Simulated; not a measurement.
# KBr: vibrational heat capacity

KBr (space group Fm3̄m, No. 225); a = 6.372 Å. The phonons behind the curve were computed with LDA from force constants that density-functional perturbation theory gave on 4 × 4 × 4 wavevectors (a plane-wave cutoff of 420 eV and 8 × 8 × 8 k-points), at the computed lattice constants.

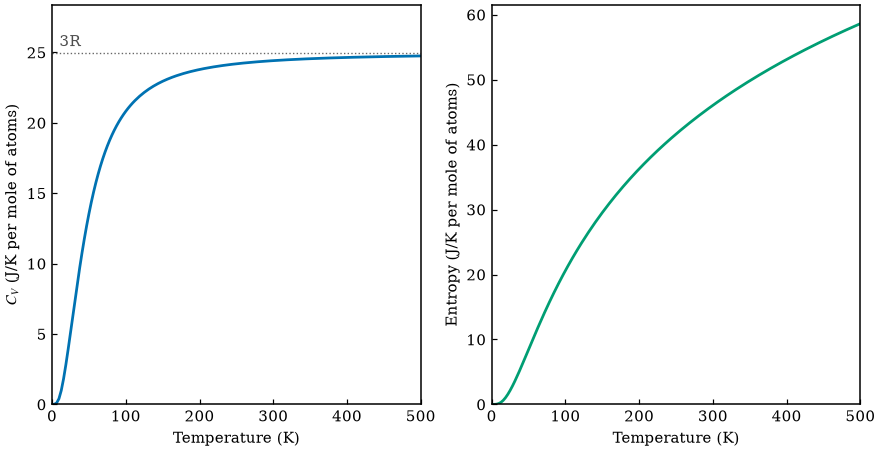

At 300 K the heat capacity is 24.4 J/K per mole of atoms, 98 % of the classical 3R = 24.9. It passes half of the classical value at 46 K. The highest phonon frequency is 172 cm⁻¹, which corresponds to 248 K: far below that temperature the stiffest modes are hardly excited. The vibrational entropy at 300 K is 46.0 J/K per mole of atoms. The calculation is harmonic and at constant volume, so a measured heat capacity at constant pressure lies somewhat higher at high temperature.

Measured cost: 81 s on 4 threads of Intel Xeon Platinum 8375C at 2.90GHz (Ice Lake), shared host (DFPT phonons, LDA, KBr, 2 atoms, k-mesh 8×8×8, cutoff 420 eV, q-mesh 4×4×4).
